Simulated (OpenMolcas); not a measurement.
**Single-point calculation, with input and output: InNH2Cl (charge +1) (part 1 of 3)**

The run: single-point calculation of InNH2Cl, charge +1. Method and program: B3LYP/def2-SVP, RKS (OpenMolcas 26.06).

The geometry is that of the parent species in another charge or spin state. The geometry comes from this level: PBE0-D4/def2-TZVP.

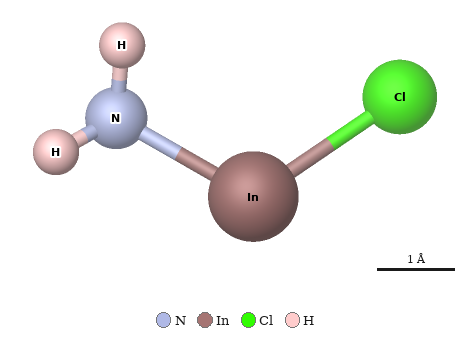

Figure 1. The structure (ball-and-stick view, seen on its broad side). Sticks mark near contacts.

**The input**
```
&GATEWAY
 BASLIB=$CurrDir
 COORD=struct.xyz
 BASIS=def2-SVP
 GROUP=NoSym

&SEWARD
 GRIDINPUT
 Grid=UltraFine
 End of Grid

&SCF
 CHARGE=1
 KSDFT=B3LYP
 THRESHOLDS=1e-10 1e-07 1e-07 1e-05
 PRORBITALS=1
```

**File struct.xyz**
```
5

N     -0.142600     0.808600    -0.493900
In    -0.411600    -1.217800    -0.153300
Cl     1.391500    -2.211500     1.018700
H     -0.999700     1.283800    -0.756700
H      0.212300     1.263200     0.343800
```

Machine: 1 thread of Intel Xeon (Granite Rapids), 64 GiB of memory available, shared host.

Launch command:
```bash
export MOLCAS_MEM=1860
pymolcas job.input > job.log
```

**Output**
```
--- Start Module: gateway ---

                                              &GATEWAY

                       available to each process: 1.9 GB of memory, 1 thread

 Basis Set     1 Label: N.DEF2-SVP
 Basis set is read from library:.
 basistype.tbl is not found

 Basis Set     2 Label: IN.DEF2-SVP
 Basis set is read from library:.
 basistype.tbl is not found

 Basis Set     3 Label: CL.DEF2-SVP
 Basis set is read from library:.
 basistype.tbl is not found

 Basis Set     4 Label: H.DEF2-SVP
 Basis set is read from library:.
 basistype.tbl is not found

++    Symmetry information:
      ---------------------

                    Character Table for C1

                             E
                    a        1  x, y, xy, Rz, z, xz, Ry, yz, Rx, I
--

++    Basis set information:
      ----------------------

      Basis set label: N.DEF2-SVP.........

      Electronic valence basis set:
      ------------------
      Associated Effective Charge   7.000000 au
      Associated Actual Charge      7.000000 au
      Nuclear Model: Point charge

      Shell  nPrim  nBasis  Cartesian Spherical Contaminant
         s       7       3        X
         p       4       2        X
         d       1       1                 X

      Basis set label: IN.DEF2-SVP....ECP.....

      Electronic valence basis set:
      ------------------
      Associated Effective Charge  21.000000 au
      Associated Actual Charge     49.000000 au
      Nuclear Model: Point charge

      Shell  nPrim  nBasis  Cartesian Spherical Contaminant
         s      10       4        X
         p       7       4        X
         d       6       2                 X

      Pseudo Potential specification:
      =======================================

      Number of Core Electrons:  28

      Potential  nTerms
           H       2
         s-H       4
         p-H       6
         d-H       6

      Effective Core Potential specification:
      =======================================

      Basis set label: CL.DEF2-SVP.........

      Electronic valence basis set:
      ------------------
      Associated Effective Charge  17.000000 au
      Associated Actual Charge     17.000000 au
      Nuclear Model: Point charge

      Shell  nPrim  nBasis  Cartesian Spherical Contaminant
         s      10       4        X
         p       7       3        X
         d       1       1                 X

      Basis set label: H.DEF2-SVP.........

      Electronic valence basis set:
      ------------------
      Associated Effective Charge   1.000000 au
      Associated Actual Charge      1.000000 au
      Nuclear Model: Point charge

      Shell  nPrim  nBasis  Cartesian Spherical Contaminant
         s       4       2        X
         p       1       1        X
--

++    Molecular structure info:
      -------------------------

                    ************************************************
                    **** Cartesian Coordinates / bohr, angstrom ****
                    ************************************************

     Center  Label                x              y              z                     x              y              z
        1      N1              -0.269475       1.528033      -0.933336             -0.142600       0.808600      -0.493900
        2      IN2             -0.777811      -2.301308      -0.289695             -0.411600      -1.217800      -0.153300
        3      CL3              2.629554      -4.179129       1.925064              1.391500      -2.211500       1.018700
        4      H4              -1.889159       2.426030      -1.429956             -0.999700       1.283800      -0.756700
        5      H5               0.401189       2.387102       0.649688              0.212300       1.263200       0.343800

                    ***************************************
                    *    InterNuclear Distances / bohr    *
                    ***************************************

               1 N1            2 IN2           3 CL3           4 H4            5 H5
    1 N1       0.000000
    2 IN2      3.916188        0.000000
    3 CL3      7.010457        4.476774        0.000000
    4 H4       1.917396        4.988288        8.677734        0.000000
    5 H5       1.921914        4.924802        7.050361        3.093885        0.000000

                    *******************************************
                    *    InterNuclear Distances / angstrom    *
                    *******************************************

               1 N1            2 IN2           3 CL3           4 H4            5 H5
    1 N1       0.000000
    2 IN2      2.072358        0.000000
    3 CL3      3.709774        2.369007        0.000000
    4 H4       1.014642        2.639689        4.592059        0.000000
    5 H5       1.017033        2.606093        3.730890        1.637214        0.000000

                    **************************************
                    *    Valence Bond Angles / degree    *
                    **************************************
                          Atom centers                 Phi
                      4 H4       1 N1       5 H5       107.38
--

            Nuclear Potential Energy            154.71651850 au

--- Stop Module: gateway /rc=_RC_ALL_IS_WELL_ ---

--- Start Module: seward ---

                                              &SEWARD

                       available to each process: 1.9 GB of memory, 1 thread

               SEWARD will generate:
                  Multipole Moment integrals up to order  2
                  Kinetic Energy integrals
                  Nuclear Attraction integrals (point charge)
                  One-Electron Hamiltonian integrals modified with ECP contributions
                  Velocity integrals
                  Pseudo Potential integrals
                  Orbital angular momentum around ( -0.0162  -2.3167   0.1216 )
                  Velocity quadrupole around ( -0.0162  -2.3167   0.1216 )
                  Two-Electron Repulsion integrals

                   Integrals are discarded if absolute value <: 1.00E-14
                   Integral cutoff threshold is set to       <: 1.00E-16

            Nuclear Potential Energy            154.71651850 au

      Basis set specifications :
      Symmetry species         a
      Basis functions           68

--- Stop Module: seward /rc=_RC_ALL_IS_WELL_ ---

--- Start Module: scf ---

                                                &SCF

                       available to each process: 1.9 GB of memory, 1 thread

 ###############################################################################
 ###     Minimized-density-differences option turned off!                    ###
 ###############################################################################
++    Input section:
      --------------

      Header of the integral files:

      Cartesian coordinates in angstrom:
      -----------------------------------------------------
      No.  Label        X            Y            Z
      -----------------------------------------------------
       1   N1        -0.14260000   0.80860000  -0.49390000
       2   IN2       -0.41160000  -1.21780000  -0.15330000
       3   CL3        1.39150000  -2.21150000   1.01870000
       4   H4        -0.99970000   1.28380000  -0.75670000
       5   H5         0.21230000   1.26320000   0.34380000
      -----------------------------------------------------
      Nuclear repulsion energy =  154.71651850
--

++    Orbital specifications:
      -----------------------

      Symmetry species               1
                                     a
      Frozen orbitals                0
      Aufbau                        23
      Start temperature = 0.500
      End temperature   = 0.010
      Temperature Factor= 0.460
      Deleted orbitals               0
      Total number of orbitals      68
      Number of basis functions     68
--

      Molecular charge                           1.000

      Numerical integration parameters
      --------------------------------
      Radial quadrature type:                         MHL
      Size of radial grid:                            99
      Lebedev angular grid:                           41
      Angular grid pruned with the crowding factor:  1.00E+10
                                 and fading factor:  1.00E+01
      Screening threshold for integral computation:   1.00E-11
      Radial quadrature accuracy:                     1.00E-25
      Maximum batch size:                             128
      AO values are stored on disk
      The same grid will be used for all iterations.

      DFT functional specifications
      -----------------------------
      Using Libxc version: 6.2.2
      Please cite the following reference:
      S. Lehtola, C. Steigemann, M. J.T. Oliveira, and M. A.L. Marques.,  SoftwareX 7, 1–5 (2018) doi:10.1016/j.softx.2017.11.002

      * B3LYP

++    Optimization specifications:
      ----------------------------

      SCF Algorithm: Conventional
      D(i)-D(i-1) density differences are used
      Number of density matrices in core                 5
      Maximum number of NDDO SCF iterations            400
      Maximum number of HF SCF iterations              400
      Threshold for SCF energy change             1.00E-10
      Threshold for density matrix                1.00E-07
      Threshold for Fock matrix                   1.00E-07
      Threshold for linear dependence             1.00E-09
      Threshold at which DIIS is turned on        1.50E-01
      Maximum depth in the DIIS procedure                5
      Maximum depth in the BFGS Hessian update          30
      Threshold at which QNR/C2DIIS is turned on  7.50E-02
      Threshold for Norm(delta) (QNR/C2DIIS)      1.00E-05
      All orbitals punched on: SCFORB
--

      Input vectors read from INPORB
      Orbital file label: *Guess orbitals

++ Convergence information
                                   B3LYP      iterations: Energy and convergence statistics

Iter     Tot. B3LYP      One-elec.       Two-elec.     Energy      Max Dij or  Max Fij      DNorm      TNorm      AccCon     Time
         Energy          Energy          Energy        Change      Delta Norm                                                in Sec.
   1  -682.203291357 -1332.370298963   495.450489109   0.00E+00    5.73E-01*   1.84E+01*    2.03E+01   1.69E+02   None         1.
   2  -695.922252915 -1395.668710934   545.029939521  -1.37E+01*   4.99E-01*   1.12E+00*    1.71E+01   1.75E+02   EDIIS        0.
   3  -616.935021803 -1254.191271934   482.539731634   7.90E+01*   1.75E-01*   9.50E-01*    2.57E+01   1.67E+02   EDIIS        0.
   4  -693.496150469 -1368.022485537   519.809816571  -7.66E+01*   1.98E-01*   4.53E-01*    9.70E+00   1.74E+02   EDIIS        0.
   5  -705.034772056 -1386.006755025   526.255464472  -1.15E+01*   5.32E-01*   3.49E-01*    6.64E+00   1.74E+02   EDIIS        0.
   6  -700.044536718 -1373.485928384   518.724873168   4.99E+00*   4.12E-01*   1.52E-01*    7.83E+00   1.72E+02   EDIIS        0.
   7  -705.117239773 -1386.853367776   527.019609506  -5.07E+00*   6.33E-01*   1.44E-01*    3.97E+00   1.73E+02   EDIIS        0.
   8  -704.033549764 -1380.394249884   521.644181623   1.08E+00*   3.57E-01*   1.21E-01*    3.56E+00   1.73E+02   EDIIS        0.
   9  -705.821293835 -1386.483892466   525.946080134  -1.79E+00*   5.28E-01*   5.15E-02*    2.01E+00   1.74E+02   EDIIS        0.
  10  -705.725654031 -1385.187977592   524.745805063   9.56E-02*   1.35E-01*   3.08E-02*    1.57E+00   1.73E+02   EDIIS        0.
  11  -705.896118625 -1385.175732342   524.563095220  -1.70E-01*   1.86E-01*   2.92E-02*    5.28E-01   1.74E+02   EDIIS        0.
  12  -705.882185341 -1386.771389000   526.172685162   1.39E-02*   6.13E-02*   2.40E-02*    7.20E-01   1.74E+02   EDIIS        0.
  13  -705.901494289 -1386.037713503   525.419700717  -1.93E-02*   4.57E-02*   1.19E-02*    1.71E-01   1.74E+02   EDIIS        0.
  14  -705.901289930 -1385.588937965   524.971129538   2.04E-04*   4.32E-02*   7.33E-03*    1.61E-01   1.74E+02   EDIIS        0.

       Fermi aufbau procedure completed!
      nOcc=   23

  15  -705.901808683 -1385.706814142   525.088486962  -5.19E-04*   3.81E-02*   4.89E-03*    1.10E-01   1.74E+02   c2DIIS       0.
  16  -705.901491576 -1385.993767069   525.375756996   3.17E-04*   8.96E-02*   9.35E-03*    1.66E-01   1.74E+02   QNRc2DIIS    0.
  17  -705.896595835 -1385.366720359   524.753606027   4.90E-03*   6.56E-02*   2.17E-02*    3.55E-01   1.74E+02   QNRc2DIIS    0.
  18  -705.902492578 -1385.726514283   525.107503207  -5.90E-03*   1.08E-02*   3.34E-03*    2.51E-01   1.74E+02   QNRc2DIIS    0.
  19  -705.902666750 -1385.778158296   525.158973049  -1.74E-04*   1.11E-03*   2.22E-04*    3.85E-02   1.74E+02   QNRc2DIIS    0.
  20  -705.902668343 -1385.780168893   525.160982054  -1.59E-06*   1.07E-04*   8.15E-05*    4.06E-03   1.74E+02   QNRc2DIIS    0.
  21  -705.902668382 -1385.778778706   525.159591827  -3.92E-08*   7.51E-04*   7.25E-05*    4.55E-04   1.74E+02   QNRc2DIIS    0.
  22  -705.902668602 -1385.778697038   525.159509939  -2.20E-07*   2.78E-05*   6.31E-06*    2.51E-03   1.74E+02   QNRc2DIIS    0.
  23  -705.902668603 -1385.778288564   525.159101465  -4.67E-10*   8.46E-06    3.13E-06*    1.31E-04   1.74E+02   QNRc2DIIS    0.
  24  -705.902668603 -1385.778464835   525.159277735  -1.81E-10*   2.19E-06    3.78E-07*    4.26E-05   1.74E+02   QNRc2DIIS    0.
  25  -705.902668603 -1385.778455869   525.159268769  -2.27E-12    7.23E-07    3.39E-07*    9.40E-06   1.74E+02   QNRc2DIIS    0.
  26  -705.902668603 -1385.778460683   525.159273583  -1.02E-12    7.13E-08    1.45E-08     3.15E-06   1.74E+02   QNRc2DIIS    0.

       Convergence after  26 Iterations
--

 *****************************************************************************************************************************
 *                                             SCF/KS-DFT Program, Final results                                             *
 *                                                       Final Results                                                       *
 *****************************************************************************************************************************

::    Total KS-DFT energy                            -705.9026686028
      One-electron energy                           -1385.7784606831
      Two-electron energy                             525.1592735833
      Nuclear repulsion energy                        154.7165184970
      Kinetic energy (interpolated)                   587.4333915369
      Virial theorem                                    1.2016726982
      Total spin, S(S+1)                                0.0000000000
      Total spin, S                                     0.0000000000
      Max non-diagonal density matrix element           0.0000000571
      Max non-diagonal Fock matrix element              0.0000000033

      All orbitals with orbital energies smaller than  E(LUMO)+0.5 are printed
```

The OpenMolcas run behind this (5 atoms in its input) took 14 s of wall time on one thread of Intel Xeon 6975P-C (Granite Rapids). The machine was shared with other jobs.
